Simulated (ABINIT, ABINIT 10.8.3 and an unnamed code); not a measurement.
**Do two plane-wave codes agree on SrAlSiH (P3m1)?**

At matched settings, how closely do two programs agree for SrAlSiH (P3m1)?

Program: ABINIT 10.8.3 and the unnamed code. Level of theory: LDA and many-body steps on it, plane waves. Results are calculated unless marked as measured.

## 1. Set-up

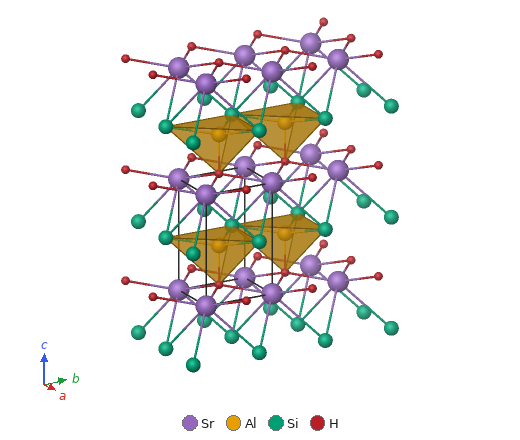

The cell as given, slightly off an axis (strontium purple, aluminium orange, silicon teal, hydrogen red). 1×2×2 cells are drawn. Some periodic images of atoms are drawn too.

The cell and positions are those that the Materials Project relaxed with its own functionals (PBE, PBE+U or r2SCAN), kept fixed.

## 2. Empty states on the mesh, 3×3×2 mesh, 123 bands

This step: ABINIT 10.8.3; DFT, LDA, plane waves, norm-conserving pseudopotentials.

The sums over transitions need many empty states on a uniform mesh; this step solves for them.

The input, run.abi:

```
acell 3*1.0 Angstrom
rprim 
  4.229390707967 0.000000000008 0.000000000000
  -2.114695353990 3.662759795625 0.000000000000
  0.000000000000 0.000000000000 4.964784000000
ntypat 4
znucl 38 13 14 1
natom 4
typat 1 2 3 4
xred 
  0.000000000000 0.000000000000 0.000185000000
  0.666666666667 0.333333333333 0.460426000000
  0.333333333333 0.666666666667 0.554735000000
  0.666666666667 0.333333333333 0.107654000000
pp_dirpath "pseudos"
pseudos "Sr.upf, Al.upf, Si.upf, H.upf"
ecut 31
ngkpt 3 3 2
nshiftk 1
shiftk 0 0 0
kptopt 1
chksymbreak 0
irdden 1
istwfk *1
nband 123
prtvol 0
optdriver 6
gwr_task "HDIAGO"
paral_kgb 0
occopt 1
indata_prefix "in"
outdata_prefix "out"
tmpdata_prefix "tmp"
```

Command:

```console
$ OMP_NUM_THREADS=1 mpirun -n 56 abinit run.abi > log
```

Log:

```text
.Version 10.8.3 of ABINIT. v10.8.2 released Aug 2026.

 Symmetries : space group P3 m 1 (#156); Bravais hP (primitive hexag.)
[... echo of the input left out ...]
== DATASET  1 ==================================================================
-   mpi_nproc: 56, omp_nthreads: 1 (-1 if OMP is not activated)

--- !DatasetInfo
iteration_state: {dtset: 1, }
dimensions: {natom: 4, nkpt: 6, mband: 123, nsppol: 1, nspinor: 1, nspden: 1, mpw: 4308, }
cutoff_energies: {ecut:  31.0, pawecutdg:  -1.0, }
[...]
Indirect band gap semiconductor
 Fundamental gap:     0.899 (eV)
   VBM:     5.592 (eV) at k: [ 0.0000E+00,  0.0000E+00,  5.0000E-01]
   CBM:     6.491 (eV) at k: [ 3.3333E-01,  0.0000E+00,  0.0000E+00]
 Direct gap:         1.724 (eV) at k: [ 0.0000E+00,  0.0000E+00,  5.0000E-01]

== END DATASET(S) ==============================================================
================================================================================

 -outvars: echo values of variables after computation  --------
           etotal      0.0000000000E+00
            nband         123
             nkpt           6
          spgroup         156
 [... the other variables as echoed above ...]

 Calculation completed.
```

Wall time 24 s (56 MPI ranks of Arm Neoverse N1, host not shared); peak memory 17 GiB.

Numbers from this step:

```
gap                                                           : 0.8989 eV
k of the valence top                                          : 0, 0, 0.5
k of the conduction bottom                                    : 0.3333, 0, 0
least direct gap                                              : 1.724 eV
k points computed                                             : 6
lowest point of the top converged band, above the valence top : 60.7783 eV
```

On this mesh the gap is 0.899 eV.

The density comes from a self-consistent run that is not shown.

## 3. Screening, 3×3×2 mesh, 115 bands, screening to 152.4 eV

The RPA dielectric matrix is built and inverted for each q.

This step: RPA screening on LDA, plane waves, norm-conserving pseudopotentials.

Changes to run.abi since step 2:

```diff
@@ -22,10 +22,12 @@
 chksymbreak 0
-irdden 1
 istwfk *1
-nband 123
-prtvol 0
-optdriver 6
-gwr_task "HDIAGO"
-paral_kgb 0
 occopt 1
+irdwfk 1
+optdriver 3
+nband 115
+ecuteps 5.6
+inclvkb 2
+awtr 1
+symchi 1
+fftalg 112
 indata_prefix "in"
```

Log:

```text
.Version 10.8.3 of ABINIT. v10.8.2 released Aug 2026.

 Symmetries : space group P3 m 1 (#156); Bravais hP (primitive hexag.)
[... echo of the input left out ...]
== DATASET  1 ==================================================================
-   mpi_nproc: 56, omp_nthreads: 1 (-1 if OMP is not activated)

--- !DatasetInfo
iteration_state: {dtset: 1, }
dimensions: {natom: 4, nkpt: 6, mband: 115, nsppol: 1, nspinor: 1, nspden: 1, mpw: 4308, }
cutoff_energies: {ecut:  31.0, pawecutdg:  -1.0, }
electrons: {nelect:   1.80000000E+01, charge:   0.00000000E+00, occopt:   1.00000000E+00, tsmear:   1.00000000E-02, }

 SCREENING: Calculation of the susceptibility and dielectric matrices

 Based on a program developped by R.W. Godby, V. Olevano, G. Onida, and L. Reining.
 Incorporated in ABINIT by V. Olevano, G.-M. Rignanese, and M. Torrent.
.Using double precision arithmetic ; gwpc =  8

[... cell and pseudopotentials left out ...]
--------------------------------------------------------------------------------

 ==== K-mesh for the wavefunctions ====
 Number of points in the irreducible wedge :     6
[... list of points left out ...]
 Together with  6 symmetry operations and time-reversal symmetry
 yields    18 points in the full Brillouin Zone.

 ==== Q-mesh for the screening function ====
 Number of points in the irreducible wedge :     6
[... list of points left out ...]
 Together with  6 symmetry operations and time-reversal symmetry
 yields    18 points in the full Brillouin Zone.

 setmesh: FFT mesh size selected  =    25x   25x   36
          total number of points  =        22500

 vcoul_init : cutoff-mode = AUXILIARY_FUNCTION
 q-points for optical limit:   1
     1)      0.000010    0.000020    0.000030

- screening: taking advantage of time-reversal symmetry
- Maximum band index for partially occupied states nbvw = 9
- Remaining bands to be divided among processors   nbcw = 106
- Number of bands treated by each node ~1

 Number of electrons calculated from density =   18.0000; Expected =   18.0000
 average of density, n =  0.034681
 r_s =    1.9023
 omega_plasma =   17.9639 [eV]

 calculating chi0 at frequencies [eV] :
  1    0.000000E+00    0.000000E+00
  2    0.000000E+00    1.796388E+01

--------------------------------------------------------------------------------
  q-point number  1        q = ( 0.000000, 0.000000, 0.000000) [r.l.u.]
--------------------------------------------------------------------------------
[... chi0 elements left out ...]
 For q-point:  0.000010 0.000020 0.000030
  dielectric constant =  21.3748
  dielectric constant without local fields =  24.1737

  Average fulfillment of the sum rule on Im[epsilon] for q-point    1 :     83.75  [%]
[... wings left out ...]
  q-point number  2        q = ( 0.333333, 0.000000, 0.000000) [r.l.u.]
--------------------------------------------------------------------------------
[... chi0 elements left out ...]
  Average fulfillment of the sum rule on Im[epsilon] for q-point    2 :     88.39  [%]

 [... 4 further q-points ...]
```

It took 11 s on 56 MPI ranks; peak memory 6.5 GiB; 10 min of CPU time.

Numbers from this step:

```yaml
eps_infinity_with_local_fields_on_this_mesh_along_the_program_s_q_direction: 21.37
the_same_without_local_fields: 24.17
plasma_frequency: 17.96 eV
plane_waves_in_the_screening_matrix: 339
```

Local fields lower ε∞ by 12 %. On a Γ-centred mesh this coarse the value itself is usually too large, while a short band sum pulls it down.

## 4. ABINIT, norm-conserving, Godby-Needs plasmon pole

The self-energy is evaluated for the states that the input lists, and the levels follow from it, in one-shot runs by the linearised quasiparticle equation.

This step: G0W0 on LDA, plane waves, norm-conserving pseudopotentials.

Changes to run.abi since step 3:

```diff
@@ -25,9 +25,20 @@
 irdwfk 1
-optdriver 3
+optdriver 4
 nband 115
+gwcalctyp 0
+ecutsigx 31
+symsigma 1
+nkptgw 3
+kptgw 
+  0.0000000000 0.0000000000 0.5000000000
+  0.3333333333 0.0000000000 0.0000000000
+  0.0000000000 0.0000000000 0.0000000000
+bdgw 
+  7 11
+  8 11
+  8 12
 ecuteps 5.6
-inclvkb 2
-awtr 1
-symchi 1
-fftalg 112
+irdscr 1
+ppmodel 1
+fftgw 11
 indata_prefix "in"
```

Log:

```text
.Version 10.8.3 of ABINIT. v10.8.2 released Aug 2026.

 Symmetries : space group P3 m 1 (#156); Bravais hP (primitive hexag.)
[... echo of the input left out ...]
== DATASET  1 ==================================================================
-   mpi_nproc: 56, omp_nthreads: 1 (-1 if OMP is not activated)

--- !DatasetInfo
iteration_state: {dtset: 1, }
dimensions: {natom: 4, nkpt: 6, mband: 115, nsppol: 1, nspinor: 1, nspden: 1, mpw: 4308, }
cutoff_energies: {ecut:  31.0, pawecutdg:  -1.0, }
electrons: {nelect:   1.80000000E+01, charge:   0.00000000E+00, occopt:   1.00000000E+00, tsmear:   1.00000000E-02, }

 SIGMA: Calculation of the GW corrections

 Based on a program developped by R.W. Godby, V. Olevano, G. Onida, and L. Reining.
 Incorporated in ABINIT by V. Olevano, G.-M. Rignanese, and M. Torrent.
.Using double precision arithmetic ; gwpc =  8

[... cell and pseudopotentials left out ...]
--------------------------------------------------------------------------------

 ==== K-mesh for the wavefunctions ====
 Number of points in the irreducible wedge :     6
[... list of points left out ...]
 Together with  6 symmetry operations and time-reversal symmetry
 yields    18 points in the full Brillouin Zone.

 ==== Q-mesh for screening function ====
 Number of points in the irreducible wedge :     6
[... list of points left out ...]
 Together with  6 symmetry operations and time-reversal symmetry
 yields    18 points in the full Brillouin Zone.

 vcoul_init : cutoff-mode = AUXILIARY_FUNCTION
 q-points for optical limit:   1
     1)      0.000010    0.000020    0.000030
 setmesh: FFT mesh size selected  =    24x   24x   25
          total number of points  =        14400

 Number of electrons calculated from density =   18.0000; Expected =   18.0000
 average of density, n =  0.034681
 r_s =    1.9023
 omega_plasma =   17.9639 [eV]

 === KS Band Gaps ===
  >>>> For spin  1
   Minimum direct gap =   1.7238 [eV], located at k-point      :   0.0000  0.0000  0.5000
   Fundamental gap    =   0.8989 [eV], Top of valence bands at :   0.0000  0.0000  0.5000
                                       Bottom of conduction at :   0.3333  0.0000  0.0000
 SIGMA fundamental parameters:
 PLASMON POLE MODEL  1
 number of plane-waves for SigmaX                 4265
 number of plane-waves for SigmaC and W            339
 number of plane-waves for wavefunctions          4265
 number of bands                                   115
 number of independent spin polarizations            1
 number of spinorial components                      1
 number of k-points in IBZ                           6
 number of q-points in IBZ                           6
 number of symmetry operations                       6
 number of k-points in BZ                           18
 number of q-points in BZ                           18
 number of frequencies for dSigma/dE                 9
 frequency step for dSigma/dE [eV]                0.25
 number of omega for Sigma on real axis              0
 max omega for Sigma on real axis  [eV]           0.00
 zcut for avoiding poles [eV]                     0.10

 EPSILON^-1 parameters (SCR file):
 dimension of the eps^-1 matrix on file            339
 dimension of the eps^-1 matrix used               339
 number of plane-waves for wavefunctions          4265
 number of bands                                   115
 number of q-points in IBZ                           6
 number of frequencies                               2
 number of real frequencies                          1
 number of imag frequencies                          1

 matrix elements of self-energy operator (all in [eV])

 Perturbative Calculation

--- !SelfEnergy_ee
iteration_state: {dtset: 1, }
kpoint     : [   0.000,    0.000,    0.500, ]
spin       : 1
KS_gap     :    1.724
QP_gap     :    2.454
Delta_QP_KS:    0.731
data: !SigmaeeData |
     Band     E0 <VxcDFT>   SigX SigC(E0)      Z dSigC/dE  Sig(E)    E-E0       E
        7   5.307 -10.362 -12.055   1.127   0.754  -0.326 -10.789  -0.427   4.881
        8   5.307 -10.362 -12.055   1.127   0.754  -0.326 -10.789  -0.427   4.881
        9   5.592 -10.313 -11.668   0.897   0.760  -0.317 -10.661  -0.348   5.243
       10   7.316  -9.701  -5.271  -3.934   0.772  -0.296  -9.319   0.382   7.698
       11   7.316  -9.701  -5.271  -3.934   0.772  -0.296  -9.319   0.382   7.698

--- !SelfEnergy_ee
iteration_state: {dtset: 1, }
kpoint     : [   0.333,    0.000,    0.000, ]
spin       : 1
KS_gap     :    1.837
QP_gap     :    2.293
Delta_QP_KS:    0.456
data: !SigmaeeData |
     Band     E0 <VxcDFT>   SigX SigC(E0)      Z dSigC/dE  Sig(E)    E-E0       E
        8   4.262 -10.088 -12.125   1.471   0.748  -0.336 -10.511  -0.424   3.838
[...]
--- !SelfEnergy_ee
iteration_state: {dtset: 1, }
kpoint     : [   0.000,    0.000,    0.000, ]
spin       : 1
KS_gap     :    2.108
QP_gap     :    2.607
Delta_QP_KS:    0.499
data: !SigmaeeData |
     Band     E0 <VxcDFT>   SigX SigC(E0)      Z dSigC/dE  Sig(E)    E-E0       E
[...]
10   7.032  -9.222  -5.044  -3.995   0.765  -0.307  -9.082   0.140   7.172
       11   8.508  -9.456  -4.949  -4.212   0.760  -0.315  -9.231   0.225   8.732
       12   8.508  -9.456  -4.949  -4.212   0.760  -0.315  -9.231   0.225   8.732

== END DATASET(S) ==============================================================
================================================================================

 -outvars: echo values of variables after computation  --------
           etotal      0.0000000000E+00
            nband         115
             nkpt           6
          spgroup         156
 [... the other variables as echoed above ...]

 Calculation completed.
```

The job ended after 8.4 s (56 MPI ranks; peak memory 6.5 GiB).

Numbers from this step:

```yaml
g0w0_gap_on_the_points_computed: 1.462 eV
starting_gap_on_the_mesh: 0.8991 eV
k_of_the_valence_top: 0, 0, 0.5
k_of_the_conduction_bottom: 0.3333, 0, 0
z_at_the_valence_top: 0.76
z_at_the_conduction_bottom: 0.771
least_direct_g0w0_gap_on_the_computed_points: 2.293 eV
```

The gap on the mesh goes from 0.90 eV to 1.46 eV, a correction of +0.56 eV.

(Continued in part 2 of 2.)

[Paths, hosts, dates, memory and timing lines, banners, echoed tables and standing remarks are left out of the program output.]

[Logs are printed without paths, hosts, clocks, repeated set-up lines and the standing remarks that a program may print on its own settings, such as how far it seeks lower states.]

[Runs of the session that timed out or met a known fault of the program may be left out.]

[Hosts, paths, dates, database ids (printed as entryN), source tags and the programs' standing remarks are cut or masked in the printed files.]

[G0W0 gaps are taken among the corrected bands and points alone; a level outside them can change the order at an edge.]

[Where the unnamed code stands beside ABINIT at settings called matched, ABINIT's density can come from a denser mesh and the files from another edition; pairs whose starting gaps differed by over 0.03 eV were left out, so agreement reads better than it is.]
